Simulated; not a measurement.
# Lattice dynamics of CdS (Hawleyite, F-43m), part 2 of 2

Aim: the vibrations of CdS (Hawleyite, F-43m), their spectra, and whether the structure is stable.

DFT PBE, scalar-relativistic, plane waves, PAW; PAW set soft_1.

So far. Step 3 (Relaxing to small forces for the phonons): The forces vanish by symmetry and the pressure is 0.009 GPa, within the tolerances set. The cell now holds 26.02 Å³/atom. The relaxed cell has a = 5.927 Å (conventional setting).

### 4. Modes at Γ

The zone centre is the only wavevector solved here; it holds the modes that light can see, as far as symmetry allows. The response to a homogeneous field gives the Born charges and the dielectric tensor.

File input.yaml:

```yaml
crystal:
  lattice:
    - [0.0, 2.9634375818, 2.9634375818]
    - [2.9634375818, 0.0, 2.9634375818]
    - [2.9634375818, 2.9634375818, 0.0]
  atoms:
    - { symbol: Cd, position: [0.0, 0.0, 0.0] }
    - { symbol: S, position: [0.25, 0.25, 0.25] }
kpoints:
  mp_grid: { grid: [8, 8, 8] }
hamiltonian:
  xc: pbe
  pseudopotentials: { kind: paw, paw: { folder: soft_1 } }
scf:
  occupations: { method: fixed }
output:
  eigenvalues: true
phonons:
  method: dfpt
  dielectric: true
  rigid_motions: translations
```

Run with:

```console
dft run input.yaml --threads 4 --pin off --max-ram 7168MiB --backend cpu --events-out ev --progress --plain --runs-dir out
```

Numbers of over 12 decimals in the logs are rounded to 6 here.

What it wrote:

```text
[...]
Crystal: 2 atoms, lattice volume = 52.050 Å³
Basis set: ecut = 420 eV, 965 PW (Γ), exchange–correlation on 60×60×60 points (8 copies of the dense FFT grid, shifted against one another)
Bands: 17, of which v1, the nominal top of the filled ones, is band 13 counted from 1 (12 counted from 0)
Symmetry: 24 space group operations
k-points: 95 of 512 (irreducible under 4 space group operations, time reversal used)
[...]
SCF iter   1: F=—  HF=-9157.973658 eV  |F-HF|=—  |Δ(HF+E_count)|=         —  Δρ=2.81e-2  dr2=3.51e-1  ethr=3.10e-3  ⟨swp⟩=5.1  Hψ=7152  notcnv=0  defer=180
[...]
SCF iter   9: F=-9157.899995 eV  HF=-9157.899995 eV  |F-HF|=3.64e-12  |Δ(HF+E_count)|=  6.91e-11  Δρ=7.91e-8  dr2=3.20e-12  ethr=1.00e-12  ⟨swp⟩=8.7  Hψ=9603  notcnv=0
SCF 1 converged in 9 iterations: F = -9157.899995 eV  dr2 = 3.20e-12
[...]
DFPT response loops at Γ: preconditioner auto → none (the input reference at scf.mixing.eps_inf says where Resta's filter doesn't serve); β = 0.50; Broyden in place of MSR1
── the response to a field inside a basis, on 10×10×10 k-points: an SCF that follows is theirs, and a resumed run solves both again ──
Bands: 14, of which v1, the nominal top of the filled ones, is band 13 counted from 1 (12 counted from 0)
k-points: 110
[...]
Eigensolver: Dense (110 Hₖ)
SCF iter   1: F=—  HF=-9157.897789 eV  |F-HF|=—  |Δ(HF+E_count)|=         —  Δρ=2.23e-4  dr2=4.44e-6  ethr=1.00e-1
[...]
SCF iter   4: F=-9157.897794 eV  HF=-9157.897794 eV  |F-HF|=9.59e-9  |Δ(HF+E_count)|=   6.51e-8  Δρ=7.53e-6  dr2=2.32e-8  ethr=8.65e-10
SCF 1 converged in 4 iterations: F = -9157.897794 eV  dr2 = 2.32e-8
[...]
WARN: field response: ε∞ stands inside a basis, on 10×10×10 points; the force constants stand on the 8×8×8 k-mesh, whose period is 11.19 times the interband length at k = (0.0000, 0.0000, 0.0000), direct gap 1.040 eV, under 14: take them and everything formed from them as unconverged, and compare with a denser kpoints.mp_grid
SCF converged after 9 iterations
Free energy (F): -9157.899995 eV
[...]
Internal energy: -9157.899995 eV  (E = F + TS)
E sigma→0 (E₀):  -9157.899995 eV
Fermi energy:    6.251583 eV
[...]
--- Band table (eV; the first three rows and the last of 95) ---
  k-point 0: bands = [... 9 lower, -0.8927, 6.2516, 6.2516, 6.2516, 7.2919, 12.7854, 12.7854, 12.7854]
  k-point 1: bands = [... 9 lower, -0.8936, 5.2592, 6.1409, 6.1409, 8.1248, 12.5124, 12.9709, 12.9709]
  k-point 2: bands = [... 9 lower, -0.8888, 3.8738, 5.8907, 5.8907, 8.9251, 12.4714, 13.2618, 13.2618]
  k-point 94: bands = [... 9 lower, -0.3370, 2.5778, 4.1936, 4.2314, 11.4678, 11.6881, 13.3804, 14.2887]
--- Phonons (Γ-DFPT): 2 representative perturbations + reference, on 95 of 512 k-points (Σ response iterations 6) ---
  k mesh reduced under 4 symmetry operations, with k and −k counted as one. Each operation leaves every solved perturbation unchanged. A smaller set is not considered because the run solves the response to a homogeneous field
  ASR residual: 4.965e-5 → 0.000e0 eV/Å²; symmetrization residual: 3.988e-6 eV/Å²
  ASR residual per site (eV/Å²): 2.25e-5 4.97e-5
  Γ frequencies (cm⁻¹): 0.00 0.00 0.00 216.01 216.01 216.01
  ε∞ (high-frequency dielectric tensor):
        6.246114     0.000000     0.000000
        0.000000     6.246114     0.000000
        0.000000     0.000000     6.246114
  ε⁰ (static dielectric tensor: ions relaxed, cell fixed):
       10.292436     0.000000    -0.000000
        0.000000    10.292436    -0.000000
       -0.000000    -0.000000    10.292436
  ε⁰ − ε∞ (ionic part):
        4.046322     0.000000    -0.000000
        0.000000     4.046322    -0.000000
       -0.000000    -0.000000     4.046322
  softest optical mode at Γ: 216.01 cm⁻¹; the repairs (sum rule, projections) moved no ω² at Γ by more than (0.79 cm⁻¹)²
  Born effective charges Z* (e; rows j = field, columns β = displacement):
    site 0:
         2.23205    0.00000   -0.00000
        -0.00000    2.23205    0.00000
        -0.00000    0.00000    2.23205
    site 1:
        -2.23205   -0.00000    0.00000
         0.00000   -2.23205   -0.00000
         0.00000   -0.00000   -2.23205
  Z* charge neutrality: 3.634e-4 e pre-enforcement
  solved inside a basis spanned on kpoints, on 10×10×10 k-points transformed towards the longest dipole: ε∞ is read to err by 1.6e-2, Z* by 2.1e-2 e (field_mesh: kpoints solves on kpoints); Z* is corrected for what the basis lacks
  optical modes at Γ without the LO–TO term, one row a degenerate level:
      ω (cm⁻¹)  modes    IR ((D/Å)²/amu)
        216.01      3            13.8229
  optical modes at Γ + LO–TO along q̂ = [1.0000, 0.0000, 0.0000]:
      ω (cm⁻¹)  modes    IR ((D/Å)²/amu)
        216.01      2             9.2153
        277.29      1             4.6076
  optical modes at Γ + LO–TO along q̂ = [0.0000, 1.0000, 0.0000]:
      ω (cm⁻¹)  modes    IR ((D/Å)²/amu)
        216.01      2             9.2153
        277.29      1             4.6076
  optical modes at Γ + LO–TO along q̂ = [0.0000, 0.0000, 1.0000]:
      ω (cm⁻¹)  modes    IR ((D/Å)²/amu)
        216.01      2             9.2153
        277.29      1             4.6076
```

The job ended after 1.9 min (4 threads of Intel Xeon at 2.50GHz (Skylake/Cascade Lake), shared host; peak memory 0.69 GiB; 2.8 min of CPU time).

This step gave:

| Property | Result |
| --- | --- |
| sum-rule residual before enforcement | 4.97e-5 eV/Å² |
| miss of the charge sum rule | 3.63e-4 e |
| estimated error of the dielectric tensor | 0.01639 |
| estimated error of the Born charges | 0.02070 e |
| point group | -43m |
| highest optical mode at the zone centre (no LO-TO term) | 216.0 cm⁻¹ |
| lowest optical zone-centre mode | 216.0 cm⁻¹ |
| mean high-frequency dielectric constant | 6.246 |
| largest Born charge (third of the trace) | 2.232 e |
| mean static dielectric constant | 10.29 |
| top of the zone-centre spectrum with the field | 277.3 cm⁻¹ |

Without the LO-TO term. Patterns of degenerate modes are one choice out of their space. The modes at Γ (shares of kinetic energy by element, %):

```
mode  frequency (cm⁻¹)  symmetry  Cd %  S %
   1               0.0  acoustic    78   22
   2               0.0  acoustic    78   22
   3               0.0  acoustic    78   22
   4             216.0        T2    22   78
   5             216.0        T2    22   78
   6             216.0        T2    22   78
```

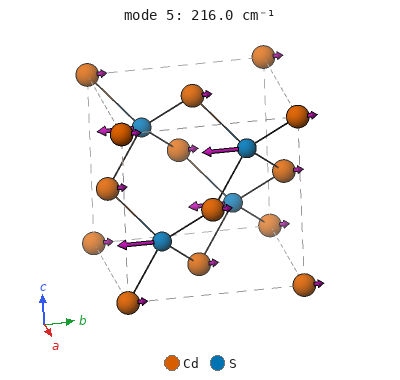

Displacement patterns of mode 5 at Γ; arrows are exaggerated. Bonds to atoms that aren't drawn are left out. Some periodic images of atoms are drawn too.

Optical modes at the zone centre, without and with the macroscopic field of the longitudinal modes; each column is sorted by frequency, so a row need not hold one and the same mode. Modes with and without the field, by row:

```
rank among optical modes  no field (cm⁻¹)  q along (1, 0, 0) (cm⁻¹)
                       1              216                       216
                       2              216                       216
                       3              216                     277.3
```

Born charge (rows field, columns displacement) (e), principal values of the symmetric part by kind of site:

```
atom  atoms with these values    low  middle   high   mean
 Cd1                        1   2.23    2.23   2.23   2.23
  S2                        1  -2.23   -2.23  -2.23  -2.23
```

In full for Cd1:

```
2.23 0.00 0.00
0.00 2.23 0.00
0.00 0.00 2.23
```

High-frequency dielectric tensor:

```
6.25 0.00 0.00
0.00 6.25 0.00
0.00 0.00 6.25
```

Static dielectric tensor (ions relaxed, fixed cell):

```
10.29  0.00  0.00
 0.00 10.29  0.00
 0.00  0.00 10.29
```

Transverse modes. Infrared lines, with heights relative to the strongest:

```
position (cm⁻¹)  label  relative intensity
            216     T2                 100
```

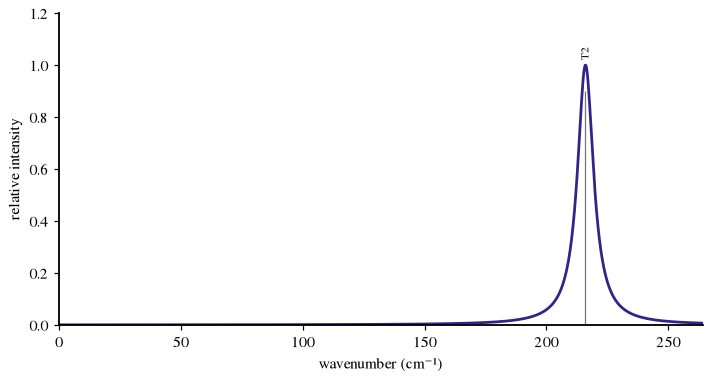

The infrared spectrum, broadened with Lorentzians of width 8 cm⁻¹; bars mark the lines.

Before it was imposed, the acoustic sum rule was missed by 5.0e-5 eV/Å² and the charge sum rule by 3.6e-4 e. Small misses are needed for a sound result but don't prove that mesh and cutoff are converged. The lowest optical mode is real, 216 cm⁻¹.

The log warns of the k mesh: “the force constants stand on the 8×8×8 k-mesh, whose period is 11.19 times the interband length at k = (0.0000, 0.0000, 0.0000), direct gap 1.040 eV, under 14: take them and everything formed from them as unconverged”.

### 5. What came out

| Property | Result |
| --- | --- |
| space group after relaxation (within 0.01 Å) | F-43m |
| volume per atom | 26.0 Å³ |
| gap on the k-mesh | 1.04 eV |
| highest optical mode at the zone centre (no LO-TO term) | 216 cm⁻¹ |
| top of the zone-centre spectrum with the field | 277 cm⁻¹ |
| lowest optical zone-centre mode | 216 cm⁻¹ |
| mean high-frequency dielectric constant | 6.25 |
| mean static dielectric constant | 10.3 |
| largest Born charge (third of the trace) | 2.23 e |
| imaginary modes at Γ (the only wavevector solved) | none |

What this shows: The structure is stable against zone-centre distortions, since no mode there is imaginary; other wavevectors were not solved, so zone-boundary instabilities are untested. Without the field, the optical modes at Γ form one degenerate level at 216 cm⁻¹. No dispersion was computed. The highest mode in this list at Γ, 216.0 cm⁻¹, is mostly motion of S (78 % of the kinetic energy). With the macroscopic field of the longitudinal modes the top of the zone-centre spectrum lies at 277 cm⁻¹, against 216 cm⁻¹ without it. Lattice motion raises the mean dielectric constant from 6.246 to 10.29. The strongest infrared line is at 216 cm⁻¹. With the field response the log warns that the k mesh is coarse for the force constants too, so the frequencies may not be converged. These are harmonic frequencies at zero temperature: anharmonic shifts, linewidths and thermal expansion are left out.

[Logs are printed without paths, hosts, clocks, repeated set-up lines and the standing remarks that a program may print on its own settings, such as how far it seeks lower states.]

[Hosts, paths, dates, database ids (printed as entryN), source tags and the programs' standing remarks are cut or masked in the printed files.]
